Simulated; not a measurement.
# CaGaSiH: doping and the phonons

Does heavy doping soften CaGaSiH?

Method: DFT PBEsol, scalar-relativistic, plane waves, PAW.

## 1. The structure

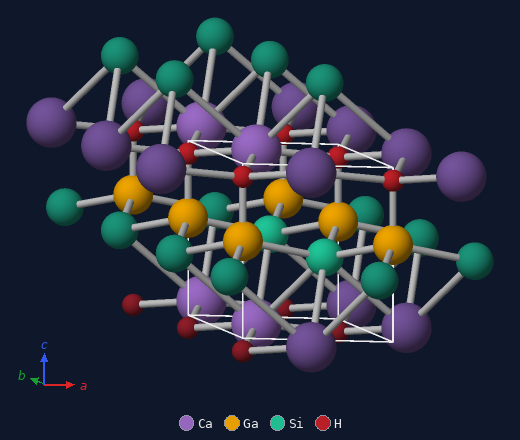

The starting structure, seen slightly off an axis (calcium purple, gallium orange, silicon teal, hydrogen red). 1×2×1 cells are drawn. Some periodic images of atoms are drawn too.

## 2. The cell as tabulated

The cell keeps its given size, so that the results do not carry the functional's error in volume. The ions relax in it.

File input.yaml:

```yaml
crystal:
  lattice:
    - [4.0911, 0.0, 0.0]
    - [-2.04555, 3.542997, 0.0]
    - [0.0, 0.0, 4.7628]
  atoms:
    - { symbol: Ca, position: [0.333333, 0.666667, 0.0] }
    - { symbol: Ga, position: [0.0, 0.0, 0.5568] }
    - { symbol: Si, position: [0.666667, 0.333333, 0.4337] }
    - { symbol: H, position: [0.0, 0.0, 0.925] }
kpoints:
  mp_grid: { grid: [12, 12, 8] }
hamiltonian:
  xc: pbesol
scf:
  occupations: { method: gaussian, width: 0.01 }
output:
  forces: true
  stress: true
  eigenvalues: true
  populations: true
relax:
  adjacent_minimum: "off"
  f_tol: 0.001
  max_steps: 60
```

Started as:

```
$ dft run input.yaml --threads 4 --pin off --max-ram 8192MiB --backend cpu --events-out ev --progress --plain --runs-dir out
```

Numbers of over 12 decimals in the logs are rounded to 6 here.

The program printed:

```text
Warning: the atoms were moved onto the symmetric positions of the space group found under crystal.symmetry.tolerance 1.0e-5 (fractional; no operation is sought that the atoms, as they stand in a round, miss by more than twice it, and no atom is moved by as much as it), and the run uses the moved positions. Before a round's move an operation carried an atom to 4.09e-6 Å from where it should land, the largest such dist [...]
Warning: output.stress: scf.convergence.dr2_threshold = 1e-9 eV (the default of a walk held to its f_tol) is looser than the 4e-10 eV advised for a printed stress (1e-10 eV for each atom of the cell: 4). What an SCF threshold leaves in a stress goes as its square root, and in the free energy as the threshold itself, and one threshold admits the most on a small cell: [figures from the program's tests cut] Every solve  [...]
Engine: dft, aarch64-unknown-linux-gnu
Pseudopotentials: kind: paw
Pseudopotential: Ca, paw, valence charge 10, recommended cutoff 420 eV (normal), Ca.paw
Pseudopotential: Ga, paw, valence charge 13, recommended cutoff 420 eV (normal), Ga.paw
Pseudopotential: Si, paw, valence charge 4, recommended cutoff 420 eV (normal), Si.paw
Pseudopotential: H, paw, valence charge 1, recommended cutoff 420 eV (normal), H.paw
Functional definition: PBEsol
  exchange = pbesol_x
  correlation = pbesol_c
Crystal: 4 atoms, lattice volume = 69.036 Å³
Basis set: ecut = 420 eV, 1347 PW (Γ), exchange–correlation on 60×60×64 points (8 copies of the dense FFT grid, shifted against one another)
Bands: 18, of which v1, the nominal top of the filled ones, is band 14 counted from 1 (13 counted from 0)
Symmetry: 6 space group operations
Space group: P3m1 (ITA 156), of the structure as read, at distance tolerance 4.1e-5 Å
k-points: 131 of 1152 (time reversal used)
Non-local potential: Ca, projectors of the file, l = 0: 3, l = 1: 2, l = 2: 2
Non-local potential: Ga, projectors of the file, l = 0: 2, l = 1: 2, l = 2: 3, l = 3: 1
Non-local potential: Si, projectors of the file, l = 0: 2, l = 1: 2, l = 2: 2
Non-local potential: H, projectors of the file, l = 0: 2, l = 1: 1
PAW form: soft (Blöchl's): semilocal exchange-correlation on the pseudo side does not see the compensation charge
PAW frozen core: Ca, regenerated for the run's functional, and the local potential with it (the file was generated under x = pbe(κ = 0.804, μ = 0.219515), c = pbe(β = 0.066725))
PAW frozen core: Ga, regenerated for the run's functional, and the local potential with it (the file was generated under x = pbe(κ = 0.804, μ = 0.219515), c = pbe(β = 0.066725))
PAW frozen core: Si, regenerated for the run's functional, and the local potential with it (the file was generated under x = pbe(κ = 0.804, μ = 0.219515), c = pbe(β = 0.066725))
PAW one-centre angular grid: Ca, 110 points (default); XC on 64 Gauss nodes
PAW one-centre angular grid: Ga, 590 points (default); XC on 64 Gauss nodes
PAW one-centre angular grid: Si, 110 points (default); XC on 64 Gauss nodes
PAW one-centre angular grid: H, 110 points (default); XC on 64 Gauss nodes
Initial density: superposition of atomic densities (neutral atoms: chi_scale 0, normalization atom), corrected by the library's trained network
Initial wavefunctions: pseudopotential atomic-orbital guess
Functional: x = pbesol(κ = 0.804, μ = 0.123457), c = pbesol(β = 0.046)
SCF iter   1: F=—  HF=-6175.743298 eV  |F-HF|=—  |Δ(HF+E_count)|=         —  Δρ=5.72e-3  dr2=2.36e-2  ethr=1.77e-3  ⟨swp⟩=7.6  Hψ=14160  notcnv=0
preconditioner: auto → Resta (q_TF=auto, 2.347 Å⁻¹)  ε∞=3.3  [insulator: Δε(μ)=0.083 eV  Ē_g=15.102 eV  σ=0.010 eV  W_gap=1.00  n_scr=20 (ndim 8)  ℏωp=22.8 eV  f_vac=0.000  D(μ)=0.00/eV (n_scr^D=0)  ε∞_Penn≈3.3]
SCF iter   2: F=—  HF=-6175.737946 eV  |F-HF|=—  |Δ(HF+E_count)|=   5.35e-3  Δρ=2.86e-3  dr2=6.54e-3  ethr=8.43e-5  ⟨swp⟩=2.2  Hψ=4084  notcnv=0
SCF iter   3: F=—  HF=-6175.736362 eV  |F-HF|=—  |Δ(HF+E_count)|=   1.58e-3  Δρ=5.05e-4  dr2=2.07e-4  ethr=2.33e-5  ⟨swp⟩=2.0  Hψ=3542  notcnv=0
SCF iter   4: F=—  HF=-6175.736325 eV  |F-HF|=—  |Δ(HF+E_count)|=   3.72e-5  Δρ=2.31e-4  dr2=3.62e-5  ethr=7.39e-7  ⟨swp⟩=2.1  Hψ=4399  notcnv=0
SCF iter   5: F=—  HF=-6175.736319 eV  |F-HF|=—  |Δ(HF+E_count)|=   5.51e-6  Δρ=9.83e-5  dr2=7.63e-6  ethr=1.29e-7  ⟨swp⟩=2.0  Hψ=3668  notcnv=0
SCF iter   6: F=—  HF=-6175.736316 eV  |F-HF|=—  |Δ(HF+E_count)|=   3.03e-6  Δρ=2.39e-5  dr2=5.91e-7  ethr=2.73e-8  ⟨swp⟩=2.0  Hψ=3604  notcnv=0
SCF iter   7: F=-6175.736316 eV  HF=-6175.736316 eV  |F-HF|=1.59e-9  |Δ(HF+E_count)|=   6.14e-8  Δρ=5.98e-6  dr2=2.76e-8  ethr=3.57e-10  ⟨swp⟩=4.5  Hψ=9547  notcnv=0
SCF 1 converged in 7 iterations: F = -6175.736316 eV  dr2 = 2.76e-8
  greatest PAW one-centre occupation: 0.995 electrons in one spin orbital (limit 2), on the Ca atom at site 0 (counted from 0), in its partial waves of l = 0
relax step   1: F+E_penalty+E_count = -6175.73631617 eV  Δ(F+E_penalty+E_count) = +0.000e0 eV  max|allowed force component| = 3.001e-2 eV/Å  Δτ_max = 0.0000 Å  (7 SCF iters, dr2 threshold 1.00e-7 eV, accepted)
Initial density: handed on by an earlier stage of this run
Initial wavefunctions: those handed on with the density
iter 1 solved again at ethr=1.26e-5 eV; its pass at ethr=3.10e-3 eV (dr2=3.52e-3 eV) is discarded
SCF iter   1: F=—  HF=-6175.736971 eV  |F-HF|=—  |Δ(HF+E_count)|=         —  Δρ=1.40e-3  dr2=3.88e-3  ethr=1.26e-5  ⟨swp⟩=2.0  Hψ=10140  notcnv=0
preconditioner: auto → Resta (q_TF=auto, 2.347 Å⁻¹)  ε∞=3.3  [insulator: Δε(μ)=0.221 eV  Ē_g=15.130 eV  σ=0.010 eV  W_gap=1.00  n_scr=20 (ndim 8)  ℏωp=22.8 eV  f_vac=0.000  D(μ)=0.00/eV (n_scr^D=0)  ε∞_Penn≈3.3]
SCF iter   2: F=—  HF=-6175.735962 eV  |F-HF|=—  |Δ(HF+E_count)|=   1.01e-3  Δρ=6.67e-4  dr2=6.04e-4  ethr=1.26e-5  ⟨swp⟩=2.1  Hψ=3263  notcnv=0
SCF iter   3: F=—  HF=-6175.735790 eV  |F-HF|=—  |Δ(HF+E_count)|=   1.72e-4  Δρ=1.61e-4  dr2=1.78e-5  ethr=2.16e-6  ⟨swp⟩=2.1  Hψ=3734  notcnv=0
SCF iter   4: F=—  HF=-6175.735801 eV  |F-HF|=—  |Δ(HF+E_count)|=   1.04e-5  Δρ=7.08e-5  dr2=2.58e-6  ethr=6.34e-8  ⟨swp⟩=2.3  Hψ=3948  notcnv=0
SCF iter   5: F=—  HF=-6175.735799 eV  |F-HF|=—  |Δ(HF+E_count)|=   2.22e-6  Δρ=1.91e-5  dr2=1.78e-7  ethr=9.21e-9  ⟨swp⟩=2.0  Hψ=3646  notcnv=0
SCF iter   6: F=-6175.735799 eV  HF=-6175.735799 eV  |F-HF|=7.59e-9  |Δ(HF+E_count)|=   1.16e-8  Δρ=5.41e-6  dr2=1.21e-8  ethr=2.01e-10  ⟨swp⟩=5.0  Hψ=10433  notcnv=0
SCF 2 converged in 6 iterations: F = -6175.735799 eV  dr2 = 1.21e-8
relax step   2: F+E_penalty+E_count = -6175.73579864 eV  Δ(F+E_penalty+E_count) = +5.175e-4 eV  max|allowed force component| = 6.196e-2 eV/Å  Δτ_max = 0.0255 Å  (6 SCF iters, dr2 threshold 5.63e-8 eV, rejected (line search))
SCF iter   1: F=—  HF=-6175.737021 eV  |F-HF|=—  |Δ(HF+E_count)|=         —  Δρ=8.96e-4  dr2=1.56e-3  ethr=5.75e-5  ⟨swp⟩=4.2  Hψ=6540  notcnv=0
preconditioner: auto → Resta (q_TF=auto, 2.347 Å⁻¹)  ε∞=3.3  [insulator: Δε(μ)=0.168 eV  Ē_g=15.117 eV  σ=0.010 eV  W_gap=1.00  n_scr=20 (ndim 8)  ℏωp=22.8 eV  f_vac=0.000  D(μ)=0.00/eV (n_scr^D=0)  ε∞_Penn≈3.3]
SCF iter   2: F=—  HF=-6175.736631 eV  |F-HF|=—  |Δ(HF+E_count)|=   3.89e-4  Δρ=4.31e-4  dr2=2.55e-4  ethr=5.56e-6  ⟨swp⟩=2.0  Hψ=3947  notcnv=0
SCF iter   3: F=—  HF=-6175.736558 eV  |F-HF|=—  |Δ(HF+E_count)|=   7.32e-5  Δρ=1.02e-4  dr2=6.81e-6  ethr=9.11e-7  ⟨swp⟩=2.1  Hψ=2951  notcnv=0
SCF iter   4: F=—  HF=-6175.736563 eV  |F-HF|=—  |Δ(HF+E_count)|=   4.95e-6  Δρ=4.74e-5  dr2=1.26e-6  ethr=2.43e-8  ⟨swp⟩=2.1  Hψ=3784  notcnv=0
SCF iter   5: F=—  HF=-6175.736562 eV  |F-HF|=—  |Δ(HF+E_count)|=   9.87e-7  Δρ=1.26e-5  dr2=7.95e-8  ethr=4.50e-9  ⟨swp⟩=2.0  Hψ=3633  notcnv=0
SCF iter   6: F=-6175.736562 eV  HF=-6175.736562 eV  |F-HF|=2.49e-9  |Δ(HF+E_count)|=   1.05e-8  Δρ=3.17e-6  dr2=4.05e-9  ethr=2.01e-10  ⟨swp⟩=4.5  Hψ=8816  notcnv=0
SCF 3 converged in 6 iterations: F = -6175.736562 eV  dr2 = 4.05e-9
relax step   3: F+E_penalty+E_count = -6175.73656229 eV  Δ(F+E_penalty+E_count) = -2.461e-4 eV  max|allowed force component| = 1.063e-2 eV/Å  Δτ_max = 0.0095 Å  (6 SCF iters, dr2 threshold 5.63e-8 eV, accepted)
[...]
relax step   4: F+E_penalty+E_count = -6175.73657846 eV  Δ(F+E_penalty+E_count) = -1.617e-5 eV  max|allowed force component| = 4.717e-3 eV/Å  Δτ_max = 0.0026 Å  (5 SCF iters, dr2 threshold 7.07e-9 eV, accepted)
[...]
relax step   5: F+E_penalty+E_count = -6175.73658166 eV  Δ(F+E_penalty+E_count) = -3.206e-6 eV  max|allowed force component| = 7.020e-4 eV/Å  Δτ_max = 0.0006 Å  (4 SCF iters, dr2 threshold 2.79e-9 eV, accepted)
iter 1 solved again at ethr=4.99e-12 eV; its pass at ethr=3.10e-3 eV (dr2=1.40e-9 eV) is discarded
SCF iter   1: F=—  HF=-6175.736577 eV  |F-HF|=—  |Δ(HF+E_count)|=         —  Δρ=1.59e-6  dr2=1.48e-9  ethr=4.99e-12  ⟨swp⟩=2.0  Hψ=8491  notcnv=0
preconditioner: auto → Resta (q_TF=auto, 2.347 Å⁻¹)  ε∞=3.3  [insulator: Δε(μ)=0.167 eV  Ē_g=15.123 eV  σ=0.010 eV  W_gap=1.00  n_scr=20 (ndim 8)  ℏωp=22.8 eV  f_vac=0.000  D(μ)=0.00/eV (n_scr^D=0)  ε∞_Penn≈3.3]
SCF iter   2: F=-6175.736582 eV  HF=-6175.736582 eV  |F-HF|=3.62e-10  |Δ(HF+E_count)|=   4.68e-6  Δρ=7.10e-7  dr2=3.37e-10  ethr=3.57e-12  ⟨swp⟩=3.0  Hψ=9871  notcnv=0
SCF 6 converged in 2 iterations: F = -6175.736582 eV  dr2 = 3.37e-10
relax step   6: F+E_penalty+E_count = -6175.73658167 eV  Δ(F+E_penalty+E_count) = -1.803e-9 eV  max|allowed force component| = 7.065e-4 eV/Å  Δτ_max = 0.0000 Å  (2 SCF iters, accepted)
SCF converged after 2 iterations
Free energy (F): -6175.736582 eV
Harris-Foulkes:  -6175.736582 eV  (|F-HF|=3.62e-10)
Internal energy: -6175.736582 eV  (E = F + TS)
E sigma→0 (E₀):  -6175.736582 eV
Fermi energy:    8.046334 eV
--- Per-component energies (eV) ---
  E_band       = -190.186603
  E_kinetic    = 446.907018
  E_local      = -2901.711058  (includes V_loc(G=0)·N_el)
  E_nonlocal   = 516.127198
  E_hartree    = 1256.162212
  E_xc         = -268.462819
  E_vxc        = -287.571700  (∫ρ·V_xc dr)
  E_paw        = -3283.935723  (= ΣΔE_a)
  E_vpaw       = -476.261903  (= ΣTr[D̂ρ^β])
  E_aug_tail   = -0.001291  (compensation charges beyond the density's cutoff)
  E_ewald      = -1941.835451
  E_core_change = 1.013333  (= ΣΔE_core)
  E_smearing   = -0.000000  (= −TS)
  E_closure    = -0.000000  (closes the sum)
  Σ components = -6175.736582   (vs F -6175.736582, Δ=0.00e0)
--- Forces (eV/Å), atoms counted from 1 ---
  atom   1  Ca     0.00000000    -0.00000000     0.00029474
  atom   2  Ga    -0.00000000    -0.00000000    -0.00070433
  atom   3  Si     0.00000000     0.00000000     0.00010647
  atom   4  H     -0.00000000     0.00000000     0.00031189
  max |Σ_I F_I| component: 8.76e-6 eV/Å
--- Stress (GPa, compression-positive) ---
       -2.334588       0.000000       0.000000
        0.000000      -2.334588      -0.000000
        0.000000      -0.000000      -2.247616
  P = ⅓ Tr σ = -2.3056 GPa (-23.056 kbar)
--- Band table (eV; the first three rows and the last of 131) ---
  k-point 0: bands = [... 10 lower, 3.2207, 5.6438, 7.0866, 7.0866, 8.9310, 10.7814, 10.7814, 11.3598]
  k-point 1: bands = [... 10 lower, 2.7826, 6.0899, 7.1483, 7.1483, 9.0327, 10.3273, 10.3273, 11.3181]
  k-point 2: bands = [... 10 lower, 1.9979, 6.8973, 7.3169, 7.3169, 9.2755, 9.8128, 9.8128, 10.8511]
  k-point 130: bands = [... 10 lower, 0.5122, 3.1378, 4.1308, 5.9638, 9.4265, 11.4683, 11.5392, 11.7723]
--- Relaxed structure (6 steps of the walk, 5 accepted, 0 SCFs on fresh bases) ---
  F+E_penalty+E_count = -6175.73658167 eV   max|allowed force component| = 7.065e-4 eV/Å
  atoms:
    - { symbol: Ca, position: [0.333333, 0.666667, -0.00187992] }
    - { symbol: Ga, position: [0, 0, 0.556423] }
    - { symbol: Si, position: [0.666667, 0.333333, 0.435067] }
    - { symbol: H, position: [0, 0, 0.925890] }
--- Löwdin populations: 4 sites ---
  site symbol       q [e]
     0     Ca      8.2655
     1     Ga     13.5339
     2     Si      4.6175
     3      H      1.2781
  spilling = 0.010896 (of n_electrons = 28.000000)
```

Wall time 20 s (4 threads of Arm Neoverse V2, shared host); peak memory 0.54 GiB; 79 s of CPU time.

Step by step:

```
step  energy less that of the first step (eV)  largest force component (eV/Å)
   1                                   0.0000                          0.0300
   2                                   0.0005                          0.0620
   3                                  -0.0002                          0.0106
   4                                  -0.0003                          0.0047
   5                                  -0.0003                          0.0007
   6                                  -0.0003                          0.0007
```

Relaxation step 2 was tried and not accepted.

The run keeps the 6 symmetry operations that it works with, so distortions that break them were not tested.

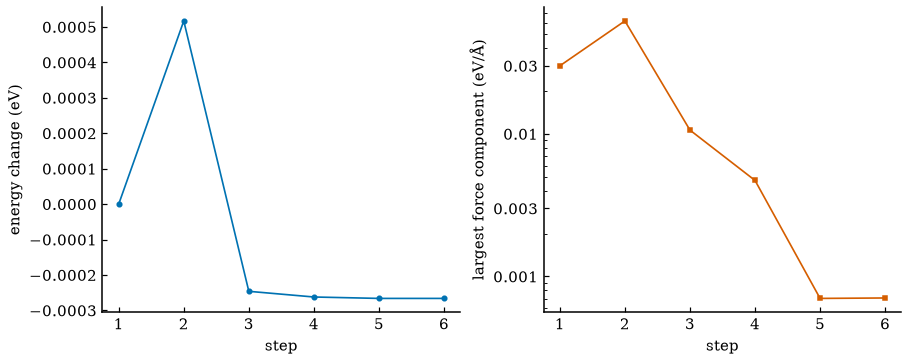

Energy and largest force along the relaxation.

The relaxed structure:

```xyz
4
Lattice="4.0911 0.0000 0.0000 -2.0456 3.5430 0.0000 0.0000 0.0000 4.7628" Properties=species:S:1:pos:R:3 pbc="T T T"
Ca    0.0000    2.3620   -0.0090
Ga    0.0000    0.0000    2.6501
Si    2.0456    1.1810    2.0721
H     0.0000    0.0000    4.4098
```

Numbers from this step:

- free energy: -6175.7366 eV
- pressure: -2.306 GPa
- energy per atom: -1543.9341 eV
- volume per atom: 17.26 Å³
- VBM k: 0, 0, -0.5
- CBM k: 0, -0.5, 0
- gap on the ground-state mesh: 0.1673 eV
- direct gap on the ground-state mesh: 1.292 eV

From the first step to the last the energy fell by 0.000 eV, and the largest move was 0.009 Å (Ca1).

## 3. Self-consistent run, charge -0.4 e/cell

A self-consistent run at this geometry gives its density, potential and energy.

File input.yaml:

```yaml
crystal:
  lattice:
    - [4.0911002717, 0.0, 0.0]
    - [-2.0455501358, 3.5429967647, 0.0]
    - [0.0, 0.0, 4.7628]
  atoms:
    - { symbol: Ca, position: [0.3333333333, 0.6666666667, -0.0018799192] }
    - { symbol: Ga, position: [0.0, 0.0, 0.5564226651] }
    - { symbol: Si, position: [0.6666666667, 0.3333333333, 0.4350671617] }
    - { symbol: H, position: [0.0, 0.0, 0.9258900925] }
total_charge: -0.4
kpoints:
  mp_grid: { grid: [9, 9, 8] }
hamiltonian:
  xc: pbesol
scf:
  occupations: { method: fermi_dirac, width: 0.1 }
  n_extra_bands: 10
output:
  forces: true
  stress: true
  eigenvalues: true
  populations: true
```

The program printed:

```text
[...]
Crystal: 4 atoms, lattice volume = 69.036 Å³
Basis set: ecut = 420 eV, 1347 PW (Γ), exchange–correlation on 60×60×64 points (8 copies of the dense FFT grid, shifted against one another)
Bands: 25, of which v1, the nominal top of the filled ones, is band 14 counted from 1 (13 counted from 0)
Symmetry: 6 space group operations
[...]
k-points: 81 of 648 (time reversal used)
[...]
SCF iter   1: F=—  HF=-6172.803456 eV  |F-HF|=—  |Δ(HF+E_count)|=         —  Δρ=4.70e-2  dr2=1.11e0  ethr=1.77e-3  ⟨swp⟩=8.4  Hψ=12346  notcnv=0  defer=26
[...]
SCF iter   9: F=-6172.333245 eV  HF=-6172.333245 eV  |F-HF|=3.44e-9  |Δ(HF+E_count)|=   1.30e-8  Δρ=2.19e-6  dr2=6.29e-9  ethr=3.52e-10  ⟨swp⟩=9.3  Hψ=7864  notcnv=0
SCF 1 converged in 9 iterations: F = -6172.333245 eV  dr2 = 6.29e-9
[...]
SCF converged after 9 iterations
Free energy (F): -6172.333245 eV
[...]
Internal energy: -6172.299270 eV  (E = F + TS)
E sigma→0 (E₀):  -6172.316258 eV
Entropy (-TS):   -0.033975 eV (-8.494 meV/atom)
Fermi energy:    8.757138 eV
[...]
--- Forces (eV/Å), atoms counted from 1 ---
  atom   1  Ca    -0.00000000     0.00000000     0.10268022
  atom   2  Ga    -0.00000000     0.00000000    -0.30779264
  atom   3  Si     0.00000000    -0.00000000     0.00718631
  atom   4  H      0.00000000    -0.00000000     0.19791102
  max |Σ_I F_I| component: 1.51e-5 eV/Å
--- Stress (GPa, compression-positive) ---
       -5.955139       0.000000       0.000000
       -0.000000      -5.955139       0.000000
        0.000000       0.000000      -6.322719
  P = ⅓ Tr σ = -6.0777 GPa (-60.777 kbar)
--- Band table (eV; the first three rows and the last of 81) ---
  k-point 0: bands = [... 10 lower, 3.1047, 5.5304, 7.0113, 7.0113, 8.8389, 10.7098, 10.7098, 11.3209, ... 7 higher]
  k-point 1: bands = [... 10 lower, 2.6641, 5.9784, 7.0740, 7.0740, 8.9438, 10.2630, 10.2630, 11.2520, ... 7 higher]
  k-point 2: bands = [... 10 lower, 1.8741, 6.7879, 7.2457, 7.2457, 9.1963, 9.7481, 9.7481, 10.7736, ... 7 higher]
  k-point 80: bands = [... 10 lower, 0.4383, 3.0344, 4.0588, 5.8244, 9.3010, 11.4260, 11.5041, 11.7318, ... 7 higher]
--- Löwdin populations: 4 sites ---
  site symbol       q [e]
     0     Ca      8.2843
     1     Ga     13.6848
     2     Si      4.6924
     3      H      1.2999
  spilling = 0.015442 (of n_electrons = 28.400000)
```

Elapsed: 4.3 s, on 4 threads; peak memory 0.48 GiB; 16 s of CPU time.

Numbers from this step:

```yaml
free_energy: -6172.3332 eV
energy_at_zero_smearing: -6172.3163 eV
smearing_term_ts: 0.03397 eV
energy_per_atom: -1543.0791 eV
```

Force by atom:

```
atom  x (eV/Å)  y (eV/Å)  z (eV/Å)   size
 Ca1     0.000     0.000     0.103  0.103
 Ga2     0.000     0.000    -0.308  0.308
 Si3     0.000     0.000     0.007  0.007
  H4     0.000     0.000     0.198  0.198
```

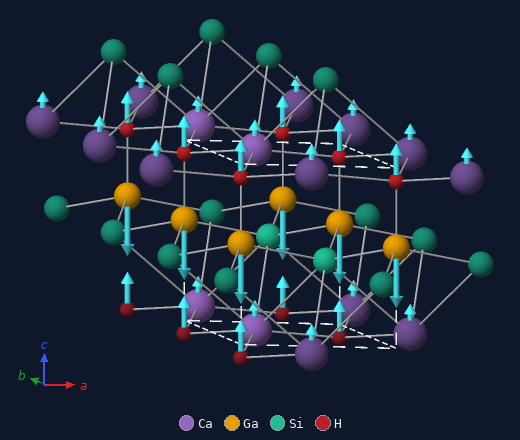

Force as arrows, the longest 0.308 eV/Å. 1×2×1 cells are drawn. Some periodic images of atoms are drawn too.

Forces of up to 0.31 eV/Å remain, so this geometry is not at rest at this level.

## 4. Phonons, charge -0.4 e/cell

The force constants come from the linear response of the density to a displacement.

input.yaml, as its differences from that of step 3:

```diff
@@ -19,5 +19,4 @@
 output:
-  forces: true
-  stress: true
   eigenvalues: true
-  populations: true
+phonons:
+  method: dfpt
```

The program printed:

```text
[...]
Crystal: 4 atoms, lattice volume = 69.036 Å³
Basis set: ecut = 420 eV, 1347 PW (Γ), exchange–correlation on 60×60×64 points (8 copies of the dense FFT grid, shifted against one another)
Bands: 25, of which v1, the nominal top of the filled ones, is band 14 counted from 1 (13 counted from 0)
Symmetry: 6 space group operations
k-points: 185 of 648 (irreducible under 2 space group operations, time reversal used)
[...]
SCF iter   1: F=—  HF=-6172.803369 eV  |F-HF|=—  |Δ(HF+E_count)|=         —  Δρ=4.70e-2  dr2=1.11e0  ethr=1.77e-3  ⟨swp⟩=8.4  Hψ=28124  notcnv=0  defer=63
[...]
SCF iter  13: F=-6172.333245 eV  HF=-6172.333245 eV  |F-HF|=0.00e0  |Δ(HF+E_count)|=  7.28e-12  Δρ=3.60e-8  dr2=1.34e-12  ethr=1.00e-12  ⟨swp⟩=10.3  Hψ=21426  notcnv=0
SCF 1 converged in 13 iterations: F = -6172.333245 eV  dr2 = 1.34e-12
[...]
DFPT response loops at Γ: preconditioner auto → Kerker (q_TF=auto, 2.353 Å⁻¹) (partly filled bands, converged f_vac=0.000); β = 1.00, the filter's whole step (`scf.mixing.beta` (0.50) is not read by the response loops under this deck's `scf.mixing.preconditioner`; to damp them name `kerker` or `kerker_dos`, under which they read `scf.mixing.beta`, and type it under 1.00, their step now; both keys bind the ground state too); Broyden in place of MSR1
SCF converged after 13 iterations
Free energy (F): -6172.333245 eV
[...]
Internal energy: -6172.299270 eV  (E = F + TS)
E sigma→0 (E₀):  -6172.316258 eV
Entropy (-TS):   -0.033975 eV (-8.494 meV/atom)
Fermi energy:    8.757143 eV
[...]
--- Band table (eV; the first three rows and the last of 185) ---
  k-point 0: bands = [... 10 lower, 3.1047, 5.5304, 7.0113, 7.0113, 8.8389, 10.7098, 10.7098, 11.3209, ... 7 higher]
  k-point 1: bands = [... 10 lower, 2.6641, 5.9784, 7.0740, 7.0740, 8.9438, 10.2630, 10.2630, 11.2519, ... 7 higher]
  k-point 2: bands = [... 10 lower, 1.8741, 6.7879, 7.2457, 7.2457, 9.1963, 9.7481, 9.7481, 10.7736, ... 7 higher]
  k-point 184: bands = [... 10 lower, 1.5693, 3.1217, 4.8090, 5.9748, 10.0824, 10.5835, 11.1199, 11.7604, ... 7 higher]
--- Phonons (Γ-DFPT): 8 representative perturbations + reference, on 185 of 648 k-points (Σ response iterations 31) ---
  k mesh reduced under 2 symmetry operations, with k and −k counted as one. Each operation leaves every solved perturbation unchanged. A smaller set is not used because it would not reduce the number of displacements times k-points to solve
  ASR residual: 3.939e-4 → 0.000e0 eV/Å²; symmetrization residual: 2.099e-5 eV/Å²
  ASR residual per site (eV/Å²): 3.94e-4 2.15e-5 3.28e-5 3.06e-5
  Γ frequencies (cm⁻¹): 0.00 0.00 0.00 135.97 135.97 144.41 194.71 329.80 329.80 726.01 726.01 1069.89
  non-analytic LO–TO correction: not included (Born effective charges unavailable; polar crystals: no LO–TO splitting at Γ)
```

Run time: 59 s. Hardware: 4 threads; peak memory 1.1 GiB.

This step gave:

- point group: 3m

(Continued in part 2 of 3.)

[Launcher and loader lines and one remark on files are left out of these logs.]

[Logs are printed without paths, hosts, clocks, repeated set-up lines and the standing remarks that a program may print on its own settings, such as how far it seeks lower states.]

[Hosts, paths, dates, database ids (printed as entryN), source tags and the programs' standing remarks are cut or masked in the printed files.]
